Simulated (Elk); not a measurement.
# Refractive index and extinction of LiCl

LiCl (space group Fm3̄m, No. 225), a = 5.143 Å. The response was computed with PBEsol in Elk, for independent particles, on a mesh of 16 × 16 × 16 k-points, with Lorentzian lines of 0.20 eV full width, widened afterwards by a Gaussian of 0.40 eV to dampen the ripples of the k-mesh. The curves follow from the dielectric function.

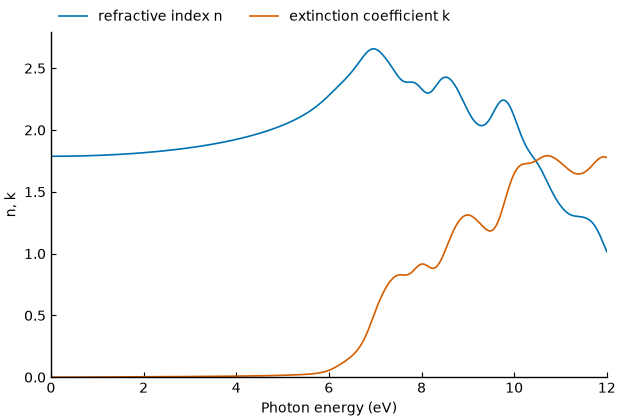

Far below the gap n is 1.79, and at 3 eV it has grown to 1.86. The smallest vertical gap on the mesh is 6.09 eV. n is largest at 7.0 eV, with 2.66.

Small bumps, above all near the onset, can be left over from the k-mesh. Excitons, which would raise the index near the gap, are left out. Local fields are left out too. PBEsol as a rule gives too small a gap, and with it too large a refractive index.

Wall times in the study that this comes from, which may hold more runs than are used here (Elk, PBEsol, LAPW, LiCl, 2 atoms, k-mesh 16×16×16), all on 4 threads of Arm Neoverse V2, shared host:

| run | wall time |
| --- | --- |
| SCF | 7.4 s |
| independent-particle spectrum | 4.9 s |

Each time is that of one step. Some steps read the files of earlier runs, which need not all be listed here.
